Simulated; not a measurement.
# How the field shapes the ³⁹K line of KCNSe

KCNSe, monoclinic, space group P2₁/c (No. 14). The field gradients at the nuclei come from a PBEsol calculation by the program. ³⁹K has spin 3/2. Drawn is its central transition under fast spinning, to second order in the quadrupolar coupling, with 2.7 ppm of broadening; dotted lines mark the isotropic shift.

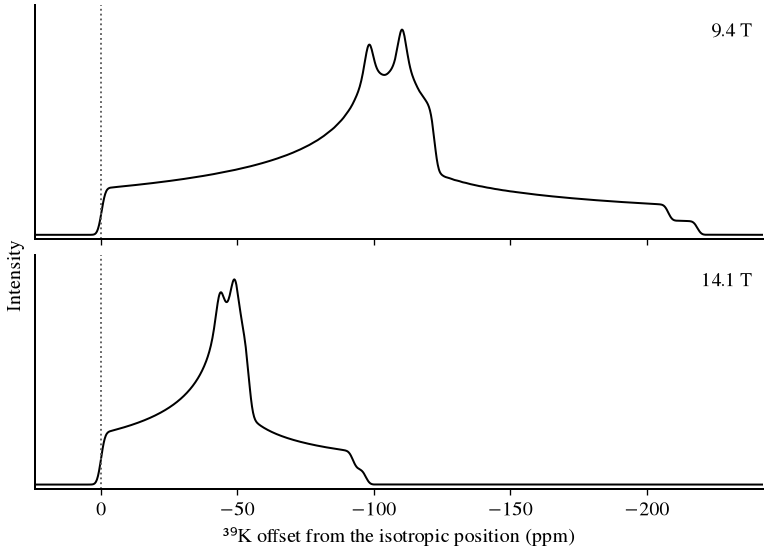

```
site                              neighbours  atoms in the computed cell  C_Q (MHz)     η
   K  three N and three Se at 2.84 to 3.53 Å                           4       1.04  0.89
```

One site gives one such line: its steps and horns come from crystallites in all orientations, not from several sites. The second-order effect pulls the line to the right of its isotropic position, the centre of gravity of K by 97.5 ppm at 9.4 T and by 43.3 ppm at 14.1 T. In ppm it falls with the square of the field, so the line also narrows by the same factor, 2.2. Whether KCNSe takes this structure at room conditions isn't tested here.

Measured cost: 2.2 s on 8 threads of Arm Neoverse V2, shared host (SCF and fields at the nuclei, PBEsol, KCSeN, 16 atoms, k-mesh 4×3×2, cutoff 420 eV).
